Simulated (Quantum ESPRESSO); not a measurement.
## GaAs: the gap against the share of exact exchange

Aim: the gap of GaAs for a series of mixing parameters, and the slope.

Calculated with Quantum ESPRESSO 7.5; DFT PBE, scalar-relativistic, plane waves, PseudoDojo norm-conserving pseudopotentials, table sr-pbe-0.4.1-standard, in the first sound run; inputs show where later runs differ.

**1. Starting point**

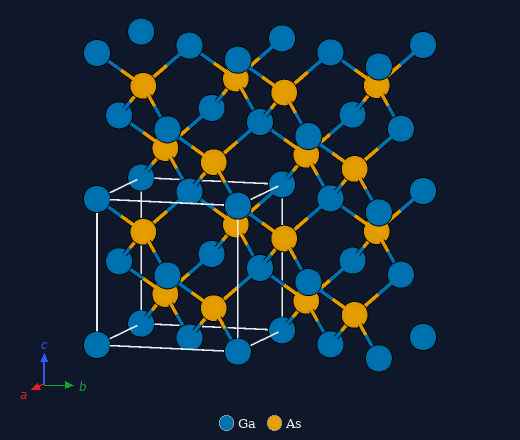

Start, viewed slightly off an axis; gallium blue, arsenic orange. 1×2×2 cells are drawn. This picture shows the conventional cell, with its axes. Bonds to atoms that aren't drawn are left out. Some periodic images of atoms are drawn too.

**2. Ground state**

The semilocal ground state, on a finer mesh, as the point of departure.

Input file scf.in:

```
&control
   calculation = 'scf'
   prefix = 'x'
   outdir = './tmp'
   pseudo_dir = './pseudo'
   tprnfor = .true.
   tstress = .true.
/
&system
   ibrav = 0
   nat = 2
   ntyp = 2
   ecutwfc = 84.0
   occupations = 'fixed'
   nbnd = 16
/
&electrons
   conv_thr = 1.0d-12
   mixing_beta = 0.7
   electron_maxstep = 100
/
ATOMIC_SPECIES
 Ga     69.7230  Ga.upf
 As     74.9216  As.upf
CELL_PARAMETERS angstrom
     0.000000000    2.826850000    2.826850000
     2.826850000    0.000000000    2.826850000
     2.826850000    2.826850000    0.000000000
ATOMIC_POSITIONS crystal
 Ga     0.000000000   0.000000000   0.000000000
 As     0.750000000   0.750000000   0.750000000
K_POINTS automatic
 12 12 12 0 0 0
```

Command:

```bash
$ OMP_NUM_THREADS=1 mpirun -n 4 pw.x -nk 4 -in scf.in > scf.out
```

The program printed:

```text
Program PWSCF v.7.5

     This program is part of the open-source Quantum ESPRESSO suite
     for quantum simulation of materials; please cite
         "P. Giannozzi et al., J. Phys.:Condens. Matter 21 395502 (2009);
         "P. Giannozzi et al., J. Phys.:Condens. Matter 29 465901 (2017);
         "P. Giannozzi et al., J. Chem. Phys. 152 154105 (2020);
     in publications or presentations arising from this work. More details at

     Message from routine setup:
     using ibrav=0 with symmetry is DISCOURAGED, use correct ibrav instead

     G-vector sticks info
     --------------------
     sticks:   dense  smooth     PW     G-vecs:    dense   smooth      PW
     Sum        1333    1333    379                31775    31775    5029

     Using Slab Decomposition

     bravais-lattice index     =            0
     lattice parameter (alat)  =       7.5547  a.u.
     unit-cell volume          =     304.8842 (a.u.)^3
     number of atoms/cell      =            2
     number of atomic types    =            2
     number of electrons       =        28.00
     number of Kohn-Sham states=           16
     kinetic-energy cutoff     =      84.0000  Ry
     charge density cutoff     =     336.0000  Ry
     scf convergence threshold =      1.0E-12
     mixing beta               =       0.7000
     number of iterations used =            8  plain     mixing
     Exchange-correlation= PBE
                           (   1   4   3   4   0   0   0)

     celldm(1)=   7.554690  celldm(2)=   0.000000  celldm(3)=   0.000000
     celldm(4)=   0.000000  celldm(5)=   0.000000  celldm(6)=   0.000000

     crystal axes: (cart. coord. in units of alat)
               a(1) = (   0.000000   0.707107   0.707107 )
               a(2) = (   0.707107   0.000000   0.707107 )
               a(3) = (   0.707107   0.707107   0.000000 )

     reciprocal axes: (cart. coord. in units 2 pi/alat)
               b(1) = ( -0.707107  0.707107  0.707107 )
               b(2) = (  0.707107 -0.707107  0.707107 )
               b(3) = (  0.707107  0.707107 -0.707107 )

     PseudoPot. # 1 for Ga read from file:
     ./pseudo/Ga.upf
     Pseudo is Norm-conserving + core correction, Zval = 13.0
     Using radial grid of 1902 points,  6 beta functions with:
                l(1) =   0
                l(2) =   0
                l(3) =   1
                l(4) =   1
                l(5) =   2
                l(6) =   2

     PseudoPot. # 2 for As read from file:
     ./pseudo/As.upf
     Pseudo is Norm-conserving + core correction, Zval = 15.0
     Using radial grid of 1358 points,  6 beta functions with:
                l(1) =   0
                l(2) =   0
                l(3) =   1
                l(4) =   1
                l(5) =   2
                l(6) =   2

     atomic species   valence    mass     pseudopotential
     Ga               13.00    69.72300     Ga( 1.00)
     As               15.00    74.92160     As( 1.00)

     24 Sym. Ops. (no inversion) found

   Cartesian axes

     site n.     atom                  positions (alat units)
         1        Ga     tau(   1) = (   0.0000000   0.0000000   0.0000000  )
         2        As     tau(   2) = (   1.0606602   1.0606602   1.0606602  )

     number of k points=    72
                       cart. coord. in units 2pi/alat
        k(    1) = (   0.0000000   0.0000000   0.0000000), wk =   0.0011574
        k(    2) = (   0.0589256   0.0589256  -0.0589256), wk =   0.0092593
        k(    3) = (   0.1178511   0.1178511  -0.1178511), wk =   0.0092593
        k(    4) = (   0.1767767   0.1767767  -0.1767767), wk =   0.0092593
        k(    5) = (   0.2357023   0.2357023  -0.2357023), wk =   0.0092593
        k(    6) = (   0.2946278   0.2946278  -0.2946278), wk =   0.0092593
        k(    7) = (  -0.3535534  -0.3535534   0.3535534), wk =   0.0046296
        k(    8) = (   0.1178511   0.0000000  -0.0000000), wk =   0.0069444
        k(    9) = (   0.1767767   0.0589256  -0.0589256), wk =   0.0277778
        k(   10) = (   0.2357023   0.1178511  -0.1178511), wk =   0.0277778
        k(   11) = (   0.2946278   0.1767767  -0.1767767), wk =   0.0277778
        k(   12) = (   0.3535534   0.2357023  -0.2357023), wk =   0.0277778
        k(   13) = (  -0.2946278  -0.4124790   0.4124790), wk =   0.0277778
        k(   14) = (  -0.2357023  -0.3535534   0.3535534), wk =   0.0277778
        k(   15) = (  -0.1767767  -0.2946278   0.2946278), wk =   0.0277778
        k(   16) = (  -0.1178511  -0.2357023   0.2357023), wk =   0.0277778
[...]
k(   65) = (  -0.2357023  -0.4714045   0.7071068), wk =   0.0277778
        k(   66) = (  -0.1767767  -0.4124790   0.6481812), wk =   0.0555556
        k(   67) = (  -0.1178511  -0.3535534   0.5892557), wk =   0.0277778
        k(   68) = (  -0.1178511  -0.4714045   0.7071068), wk =   0.0277778
        k(   69) = (  -0.0589256  -0.4124790   0.6481812), wk =   0.0555556
        k(   70) = (   0.0000000  -0.3535534   0.5892557), wk =   0.0277778
        k(   71) = (  -0.7071068   0.2357023   0.0000000), wk =   0.0138889
        k(   72) = (  -0.7071068   0.3535534   0.0000000), wk =   0.0069444

     Dense  grid:    31775 G-vectors     FFT dimensions: (  45,  45,  45)

     Initial potential from superposition of free atoms

     starting charge      27.9971, renormalised to      28.0000
     Starting wfcs are   18 randomized atomic wfcs

     per-process dynamical memory:    42.4 Mb

     Self-consistent Calculation

     iteration #  1     ecut=    84.00 Ry     beta= 0.70
     Davidson diagonalization with overlap
     ethr =  1.00E-02,  avg # of iterations =  3.5

     Threshold (ethr) on eigenvalues was too large:
     Diagonalizing with lowered threshold

     Davidson diagonalization with overlap
     ethr =  1.68E-04,  avg # of iterations =  2.8

     total energy              =    -365.11935759 Ry
     estimated scf accuracy    <       0.04774204 Ry

     iteration #  2     ecut=    84.00 Ry     beta= 0.70
     Davidson diagonalization with overlap
     ethr =  1.71E-04,  avg # of iterations =  2.3

     total energy              =    -365.12758401 Ry
     estimated scf accuracy    <       0.00775352 Ry

     iteration #  3     ecut=    84.00 Ry     beta= 0.70
     Davidson diagonalization with overlap
     ethr =  2.77E-05,  avg # of iterations =  2.8

     total energy              =    -365.12927089 Ry
     estimated scf accuracy    <       0.00038309 Ry

     iteration #  4     ecut=    84.00 Ry     beta= 0.70
     Davidson diagonalization with overlap
     ethr =  1.37E-06,  avg # of iterations =  3.8

     total energy              =    -365.12930894 Ry
[...]
-26.4175 -26.4175 -26.4175 -26.4080 -26.4080  -6.0117  -6.0117  -6.0117
    -5.9342  -5.9342  -3.9285   8.7982   8.7982   8.7982   9.3147  12.5439

          k = 0.0589 0.0589-0.0589 (  3915 PWs)   bands (ev):

   -26.4175 -26.4175 -26.4175 -26.4080 -26.4080  -6.0180  -6.0100  -6.0100
    -5.9343  -5.9343  -3.8467   7.5861   8.6851   8.6851  10.1566  12.7123

          k = 0.1179 0.1179-0.1179 (  3939 PWs)   bands (ev):

   -26.4175 -26.4173 -26.4173 -26.4079 -26.4079  -6.0342  -6.0057  -6.0057
    -5.9344  -5.9344  -3.6086   6.0890   8.4189   8.4189  10.4356  13.0903

          k = 0.1768 0.1768-0.1768 (  3951 PWs)   bands (ev):

   -26.4174 -26.4171 -26.4171 -26.4079 -26.4079  -6.0547  -6.0004  -6.0004
    -5.9339  -5.9339  -3.2372   4.6637   8.1219   8.1219  10.2538  13.4089

          k = 0.2357 0.2357-0.2357 (  3933 PWs)   bands (ev):

   -26.4173 -26.4169 -26.4169 -26.4078 -26.4078  -6.0737  -5.9959  -5.9959
    -5.9325  -5.9325  -2.7831   3.4256   7.8739   7.8739  10.0199  13.5086

          k = 0.2946 0.2946-0.2946 (  3954 PWs)   bands (ev):

   -26.4173 -26.4167 -26.4167 -26.4078 -26.4078  -6.0868  -5.9932  -5.9932
    -5.9310  -5.9310  -2.3578   2.5191   7.7140   7.7140   9.8590  13.4757

          k =-0.3536-0.3536 0.3536 (  3996 PWs)   bands (ev):

   -26.4173 -26.4167 -26.4167 -26.4077 -26.4077  -6.0914  -5.9924  -5.9924
    -5.9303  -5.9303  -2.1682   2.1674   7.6592   7.6592   9.8032  13.4482

          k = 0.1179 0.0000-0.0000 (  3923 PWs)   bands (ev):

   -26.4176 -26.4174 -26.4174 -26.4080 -26.4079  -6.0217  -6.0085  -6.0085
    -5.9354  -5.9333  -3.8195   7.5355   8.4668   8.4668  10.5439  12.1927

          k = 0.1768 0.0589-0.0589 (  3933 PWs)   bands (ev):

[...]
k = 0.2357 0.1179-0.1179 (  3952 PWs)   bands (ev):

[...]
k = 0.2946 0.1768-0.1768 (  3956 PWs)   bands (ev):

[...]
k = 0.3536 0.2357-0.2357 (  3951 PWs)   bands (ev):

[...]
k =-0.2946-0.4125 0.4125 (  3956 PWs)   bands (ev):

[...]
k =-0.2357-0.3536 0.3536 (  3955 PWs)   bands (ev):

[...]
k =-0.1768-0.2946 0.2946 (  3946 PWs)   bands (ev):

[...]
k =-0.1179-0.2357 0.2357 (  3945 PWs)   bands (ev):

[...]
k =-0.0589-0.1768 0.1768 (  3949 PWs)   bands (ev):

[...]
k =-0.0000-0.1179 0.1179 (  3927 PWs)   bands (ev):

[...]
k = 0.2357 0.0000-0.0000 (  3947 PWs)   bands (ev):

[...]
k = 0.2946 0.0589-0.0589 (  3963 PWs)   bands (ev):

[...]
k = 0.3536 0.1179-0.1179 (  3955 PWs)   bands (ev):

[...]
k = 0.4125 0.1768-0.1768 (  3960 PWs)   bands (ev):

[...]
k =-0.2357-0.4714 0.4714 (  3970 PWs)   bands (ev):

[...]
k =-0.1768-0.4125 0.4125 (  3960 PWs)   bands (ev):

[...]
k =-0.1179-0.3536 0.3536 (  3961 PWs)   bands (ev):

[...]
k =-0.0589-0.2946 0.2946 (  3966 PWs)   bands (ev):

[...]
k = 0.0000-0.2357 0.2357 (  3949 PWs)   bands (ev):

[...]
k = 0.3536 0.0000 0.0000 (  3976 PWs)   bands (ev):

[...]
k = 0.4125 0.0589-0.0589 (  3977 PWs)   bands (ev):

[...]
k = 0.4714 0.1179-0.1179 (  3970 PWs)   bands (ev):

[...]
k =-0.1768-0.5303 0.5303 (  3964 PWs)   bands (ev):

[...]
k =-0.1179-0.4714 0.4714 (  3957 PWs)   bands (ev):

[...]
k =-0.0589-0.4125 0.4125 (  3965 PWs)   bands (ev):

[...]
k = 0.0000-0.3536 0.3536 (  3955 PWs)   bands (ev):

[...]
k = 0.4714 0.0000-0.0000 (  3980 PWs)   bands (ev):

[...]
k = 0.5303 0.0589-0.0589 (  3982 PWs)   bands (ev):

[...]
k =-0.1179-0.5893 0.5893 (  3984 PWs)   bands (ev):

[...]
k =-0.0589-0.5303 0.5303 (  3963 PWs)   bands (ev):

[...]
k = 0.5893 0.0000-0.0000 (  3988 PWs)   bands (ev):

[...]
k = 0.0000-0.5893 0.5893 (  3959 PWs)   bands (ev):

[...]
k =-0.7071 0.0000 0.0000 (  3984 PWs)   bands (ev):

[...]
k = 0.2357 0.1179 0.0000 (  3960 PWs)   bands (ev):

[...]
k = 0.2946 0.1768-0.0589 (  3955 PWs)   bands (ev):

[...]
k = 0.3536 0.2357-0.1179 (  3955 PWs)   bands (ev):

[...]
k = 0.3536 0.1179 0.0000 (  3967 PWs)   bands (ev):

[...]
k = 0.4125 0.1768-0.0589 (  3964 PWs)   bands (ev):

[...]
k = 0.0000-0.2357 0.3536 (  3959 PWs)   bands (ev):

[...]
k = 0.4714 0.1179-0.0000 (  3974 PWs)   bands (ev):

[...]
k =-0.1179-0.5893 0.7071 (  3976 PWs)   bands (ev):

[...]
k =-0.0589-0.5303 0.6482 (  3975 PWs)   bands (ev):

[...]
k =-0.0000-0.4714 0.5893 (  3975 PWs)   bands (ev):

[...]
k =-0.7071 0.1179-0.0000 (  3972 PWs)   bands (ev):

[...]
k =-0.2357-0.4714 0.7071 (  3951 PWs)   bands (ev):

[...]
k =-0.1768-0.4125 0.6482 (  3969 PWs)   bands (ev):

[...]
k =-0.1179-0.3536 0.5893 (  3962 PWs)   bands (ev):

[...]
k =-0.1179-0.4714 0.7071 (  3988 PWs)   bands (ev):

[...]
k =-0.0589-0.4125 0.6482 (  3968 PWs)   bands (ev):

   -26.4174 -26.4167 -26.4158 -26.4081 -26.4074  -6.1099  -5.9799  -5.9687
    -5.9451  -5.9297  -1.4501   2.2217   5.1300   5.8623  12.3847  13.5275

          k = 0.0000-0.3536 0.5893 (  3972 PWs)   bands (ev):

   -26.4172 -26.4168 -26.4159 -26.4081 -26.4074  -6.1075  -5.9820  -5.9701
    -5.9433  -5.9309  -1.5167   2.2974   5.0197   6.0639  12.5899  13.9077

          k =-0.7071 0.2357 0.0000 (  3980 PWs)   bands (ev):

   -26.4177 -26.4164 -26.4157 -26.4082 -26.4073  -6.1139  -5.9754  -5.9671
    -5.9485  -5.9274  -1.3893   2.1249   5.4590   5.6033  12.0825  12.2585

          k =-0.7071 0.3536 0.0000 (  3972 PWs)   bands (ev):

   -26.4172 -26.4169 -26.4157 -26.4081 -26.4074  -6.1105  -5.9802  -5.9677
    -5.9445  -5.9305  -1.3747   2.1762   5.2685   5.4622  13.4243  13.5257

     highest occupied, lowest unoccupied level (ev):     8.7982    9.3147

!    total energy              =    -365.12931354 Ry
     estimated scf accuracy    <          4.8E-14 Ry

     The total energy is the sum of the following terms:
     one-electron contribution =    -192.05325708 Ry
     hartree contribution      =     114.71798820 Ry
     xc contribution           =     -89.44121088 Ry
     ewald contribution        =    -198.35283378 Ry

     convergence has been achieved in  11 iterations

     Forces acting on atoms (cartesian axes, Ry/au):

     atom    1 type  1   force =     0.00000000    0.00000000    0.00000000
     atom    2 type  2   force =    -0.00000000   -0.00000000   -0.00000000

     Total force =     0.000000     Total SCF correction =     0.000000

     Computing stress (Cartesian axis) and pressure

          total   stress  (Ry/bohr**3)                   (kbar)     P=       34.01
   0.00023122  -0.00000000  -0.00000000           34.01       -0.00       -0.00
  -0.00000000   0.00023122   0.00000000           -0.00       34.01        0.00
  -0.00000000   0.00000000   0.00023122           -0.00        0.00       34.01

     Writing all to output data dir ./tmp/x.save/ :
     XML data file, charge density, pseudopotentials, collected wavefunctions

   JOB DONE.
```

Wall time 26 s (4 MPI ranks of Arm Neoverse V1, shared host); peak memory 0.09 GiB.

This step gave:

```
free energy                  : -4967.8374 eV
energy per atom              : -2483.9187 eV
volume per atom              : 22.59 Å³
pressure                     : 3.401 GPa
gap on the ground-state mesh : 0.5165 eV
```

At this level the gap is 0.52 eV on the k-mesh of the self-consistent run, which can miss the band edges.

[end of part 1 of 3]

[Launcher and loader lines and one remark on files are left out of these logs.]

[Logs are printed without paths, hosts, clocks, repeated set-up lines and the standing remarks that a program may print on its own settings, such as how far it seeks lower states.]

[Hosts, paths, dates, database ids (printed as entryN), source tags and the programs' standing remarks are cut or masked in the printed files.]
